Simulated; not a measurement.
Single-point calculation of InP

InP (P6₃mc, 4 atoms in the cell), computed with DFT, PBE, plane waves, PAW, no spin polarisation.

The structure derives from a Materials Project entry.

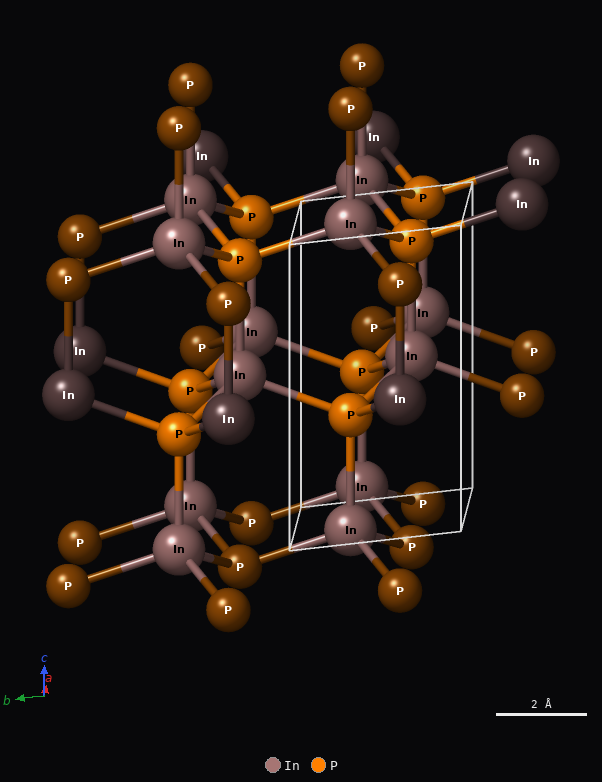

The structure as given in the input (ball-and-stick view of the cell of the calculation, repeated 2 × 2 × 1, seen at an oblique angle; neighbours outside the cell are drawn fainter).

### Input
```yaml
crystal:
  lattice:
    - [4.2910867079, 0.0, 0.0]
    - [-2.1455433539, 3.7161900989, 0.0]
    - [0.0, 0.0, 7.0339007877]
  atoms:
    - { symbol: In, position: [0.6666666667, 0.3333333333, 0.4998622911] }
    - { symbol: In, position: [0.3333333333, 0.6666666667, -0.0001377089] }
    - { symbol: P, position: [0.6666666667, 0.3333333333, 0.8751387089] }
    - { symbol: P, position: [0.3333333333, 0.6666666667, 0.3751387089] }
basis:
  ecutwfc: "200 eV"
kpoints:
  mp_grid: { grid: [12, 12, 6] }
hamiltonian:
  xc: pbe
scf:
  occupations: { method: gaussian, width: 0.02 }
output:
  forces: true
  eigenvalues: true
  stress: true
accuracy: high
```

Run as:
```bash
dft run input.yaml --threads 1 --pin off --max-ram 2560MiB --backend cpu --events-out ev --progress --plain --runs-dir out
```

### The program's output
```
Warning: basis.ecutwfc = 200 eV is below the records' recommended 420 eV, and the density's cutoff is lower with it unless basis.ecutrho_ratio is high enough to keep the records' density cutoff: compare with a run at a higher cutoff
Engine: dft, x86_64-unknown-linux-gnu
Pseudopotentials: kind: paw
Pseudopotential: In, paw, valence charge 13, recommended cutoff 420 eV (normal), In.paw
Pseudopotential: P, paw, valence charge 5, recommended cutoff 420 eV (normal), P.paw
Functional definition: PBE
  parameter kappa = 0.804
  parameter beta = 0.06672455060314922
  exchange = pbe_x(kappa = kappa, mu = beta*pi^2/3)
  correlation = pbe_c(beta = beta)
Crystal: 4 atoms, lattice volume = 112.166 Å³
Basis set: ecut = 200 eV, 701 PW (Γ), exchange–correlation on 48×48×80 points (8 copies of the dense FFT grid, shifted against one another)
Bands: 22, of which v1, the nominal top of the filled ones, is band 18 counted from 1 (17 counted from 0)
Symmetry: 12 space group operations
Space group: P63mc (ITA 186), of the structure as read, at distance tolerance 4.8e-5 Å
k-points: 76 of 864 (time reversal used)
Non-local potential: In, projectors of the file, l = 0: 2, l = 1: 2, l = 2: 2, l = 3: 2
Non-local potential: P, projectors of the file, l = 0: 2, l = 1: 2, l = 2: 2
PAW form: soft (Blöchl's): semilocal exchange-correlation on the pseudo side does not see the compensation charge
PAW one-centre angular grid: In, 590 points (default); XC on 64 Gauss nodes
PAW one-centre angular grid: P, 110 points (default); XC on 64 Gauss nodes
Initial density: superposition of atomic densities (neutral atoms: chi_scale 0, normalization atom), corrected by the library's trained network
Initial wavefunctions: pseudopotential atomic-orbital guess
Functional: x = pbe(κ = 0.804, μ = 0.2195149727645171), c = pbe(β = 0.06672455060314922)
SCF iter   1: F=—  HF=-12691.622425 eV  |F-HF|=—  |Δ(HF+E_count)|=         —  Δρ=6.27e-2  dr2=2.06e0  ethr=1.77e-3  ⟨swp⟩=6.2  Hψ=8073  notcnv=0
preconditioner: auto → Resta (q_TF=auto, 2.258 Å⁻¹)  ε∞=3.8  [insulator: Δε(μ)=0.317 eV  Ē_g=12.602 eV  σ=0.020 eV  W_gap=1.00  n_scr=22 (ndim 8)  ℏωp=21.0 eV  f_vac=0.047  D(μ)=0.00/eV (n_scr^D=0)  ε∞_Penn≈3.8]
SCF iter   2: F=—  HF=-12690.543188 eV  |F-HF|=—  |Δ(HF+E_count)|=    1.08e0  Δρ=2.27e-2  dr2=2.07e-1  ethr=1.77e-3  ⟨swp⟩=2.0  Hψ=3953  notcnv=0
SCF iter   3: F=—  HF=-12690.452060 eV  |F-HF|=—  |Δ(HF+E_count)|=   9.11e-2  Δρ=3.98e-3  dr2=6.45e-3  ethr=5.76e-4  ⟨swp⟩=2.0  Hψ=3344  notcnv=0
SCF iter   4: F=—  HF=-12690.455017 eV  |F-HF|=—  |Δ(HF+E_count)|=   2.96e-3  Δρ=7.30e-4  dr2=4.13e-4  ethr=1.79e-5  ⟨swp⟩=2.0  Hψ=2509  notcnv=0
SCF iter   5: F=—  HF=-12690.455142 eV  |F-HF|=—  |Δ(HF+E_count)|=   1.25e-4  Δρ=1.02e-4  dr2=1.87e-5  ethr=1.15e-6  ⟨swp⟩=3.0  Hψ=3302  notcnv=0
SCF iter   6: F=—  HF=-12690.455250 eV  |F-HF|=—  |Δ(HF+E_count)|=   1.09e-4  Δρ=2.70e-5  dr2=1.46e-6  ethr=5.19e-8  ⟨swp⟩=2.0  Hψ=2212  notcnv=0
iter 7 met the thresholds in force, and the SCF goes on for the forces or the stress (scf.convergence.dr2_threshold)
SCF iter   7: F=-12690.455252 eV  HF=-12690.455252 eV  |F-HF|=6.73e-8  |Δ(HF+E_count)|=   1.92e-6  Δρ=8.49e-6  dr2=6.74e-8  ethr=2.78e-10  ⟨swp⟩=4.3  Hψ=8505  notcnv=0
SCF iter   8: F=—  HF=-12690.455252 eV  |F-HF|=—  |Δ(HF+E_count)|=   8.95e-8  Δρ=1.15e-6  dr2=2.11e-9  ethr=1.87e-10  ⟨swp⟩=2.0  Hψ=3007  notcnv=0
SCF iter   9: F=—  HF=-12690.455252 eV  |F-HF|=—  |Δ(HF+E_count)|=   4.46e-9  Δρ=2.34e-7  dr2=9.57e-11  ethr=5.87e-12  ⟨swp⟩=2.0  Hψ=2280  notcnv=0
SCF iter  10: F=-12690.455252 eV  HF=-12690.455252 eV  |F-HF|=1.27e-11  |Δ(HF+E_count)|=  2.11e-10  Δρ=6.31e-8  dr2=6.07e-12  ethr=1.00e-12  ⟨swp⟩=4.7  Hψ=5390  notcnv=0
SCF 1 converged in 10 iterations: F = -12690.455252 eV  dr2 = 6.07e-12
  greatest PAW one-centre occupation: 1.067 electrons in one spin orbital (limit 2), on the In atom at site 1 (counted from 0), in its partial waves of l = 2
```

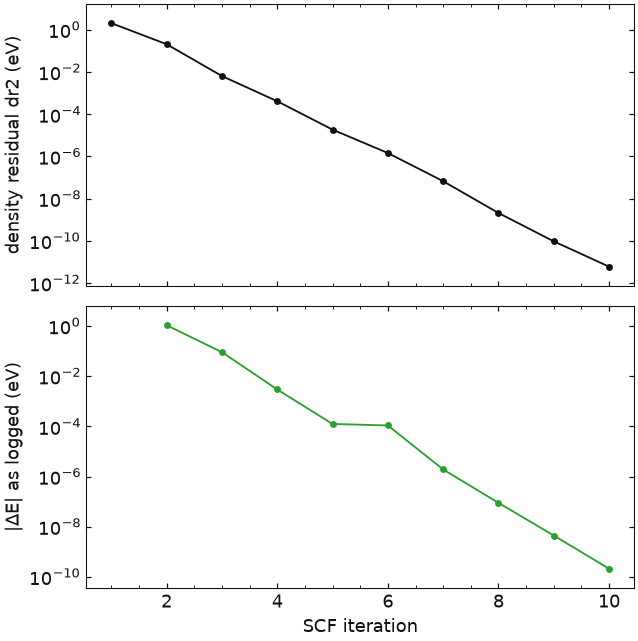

Convergence of the self-consistent field: density residual dr2 and size of the energy change against the SCF iteration. The residual falls at every step.

```
SCF converged after 10 iterations
Free energy (F): -12690.455252 eV
Harris-Foulkes:  -12690.455252 eV  (|F-HF|=1.27e-11)
Internal energy: -12690.455252 eV  (E = F + TS)
E sigma→0 (E₀):  -12690.455252 eV
Fermi energy:    5.900369 eV
--- Per-component energies (eV) ---
  E_band       = -160.294597
  E_kinetic    = 683.599042
  E_local      = -2892.884938  (includes V_loc(G=0)·N_el)
  E_nonlocal   = 737.802775
  E_hartree    = 1121.749380
  E_xc         = -563.546106
  E_vxc        = -331.418030  (∫ρ·V_xc dr)
  E_paw        = -9424.635295  (= ΣΔE_a)
  E_vpaw       = -600.893202  (= ΣTr[D̂ρ^β])
  E_aug_tail   = 0.001003  (compensation charges beyond the density's cutoff)
  E_ewald      = -2352.541114
  E_smearing   = -0.000000  (= −TS)
  E_closure    = 0.000000  (closes the sum)
  Σ components = -12690.455252   (vs F -12690.455252, Δ=0.00e0)
--- Forces (eV/Å), atoms counted from 1 ---
  atom   1  In     0.00000000     0.00000000     0.00991533
  atom   2  In     0.00000000    -0.00000000     0.00991533
  atom   3  P     -0.00000000    -0.00000000    -0.00991610
  atom   4  P      0.00000000    -0.00000000    -0.00991610
  max |Σ_I F_I| component: 1.54e-6 eV/Å
--- Stress (GPa, compression-positive) ---
       -2.583459       0.000000      -0.000000
       -0.000000      -2.583459      -0.000000
       -0.000000       0.000000      -2.823162
  P = ⅓ Tr σ = -2.6634 GPa (-26.634 kbar)
--- Band table (eV; the first three rows and the last of 76) ---
  k-point 0: bands = ["-9.2944", "-9.2944", "-9.1377", "-9.1165", "-9.1165", "-9.1063", "-9.0346", "-9.0346", "-8.9739", "-8.9739", "-4.9614", "-3.5876", "0.4929", "4.9141", "4.9141", "5.6839", "5.7633", "5.7633", "6.0365", "6.7650", "9.9207", "9.9207"]
  k-point 1: bands = ["-9.3809", "-9.3303", "-9.3303", "-9.1647", "-9.1647", "-9.1559", "-9.0545", "-9.0545", "-9.0515", "-9.0515", "-4.9011", "-3.7372", "0.7631", "4.7208", "4.9613", "4.9613", "5.6919", "5.6919", "6.8328", "6.8476", "9.9725", "9.9725"]
  k-point 2: bands = ["-9.4120", "-9.4120", "-9.3463", "-9.2135", "-9.2135", "-9.1125", "-9.1125", "-9.0825", "-9.0825", "-9.0735", "-4.7100", "-4.0719", "1.4728", "3.5817", "5.0939", "5.0939", "5.5147", "5.5147", "7.0330", "7.3730", "10.0639", "10.1521"]
  k-point 75: bands = ["-9.4805", "-9.4805", "-9.4567", "-9.4567", "-9.4007", "-9.4007", "-9.3223", "-9.3223", "-9.3184", "-9.3184", "-3.1636", "-3.1636", "0.4134", "0.4134", "3.0062", "3.0062", "4.5468", "4.5468", "8.1253", "8.1253", "10.4869", "10.4869"]
```

### Key numbers

```json
{"quantity": "outcome", "value": "converged"}
{"quantity": "space group (tolerance 0.01 Å)", "value": "P6₃mc (186)"}
{"quantity": "electrons treated", "value": "36"}
{"quantity": "free energy", "value": "−12690.4553 eV"}
{"quantity": "Fermi energy", "value": "5.900 eV"}
{"quantity": "gap on the k-point mesh", "value": "0.27 eV"}
{"quantity": "pressure", "value": "−2.66 GPa"}
{"quantity": "largest force (length of the vector)", "value": "0.010 eV/Å"}
{"quantity": "hardware", "value": "1 thread of AMD EPYC (Zen 4), 64 GiB of memory available, shared host"}
{"quantity": "wall time", "value": "4.3 s"}
{"quantity": "peak memory", "value": "0.42 GiB"}
```

### Remarks

Settings chosen away from the usual ones: accuracy set to high; basis.ecutwfc set to 200 eV (from 420). These settings are looser than, or depart from, a standard set-up, so the numbers are not reference values for this system. Warnings of the run: the cutoff is below the recommended one.
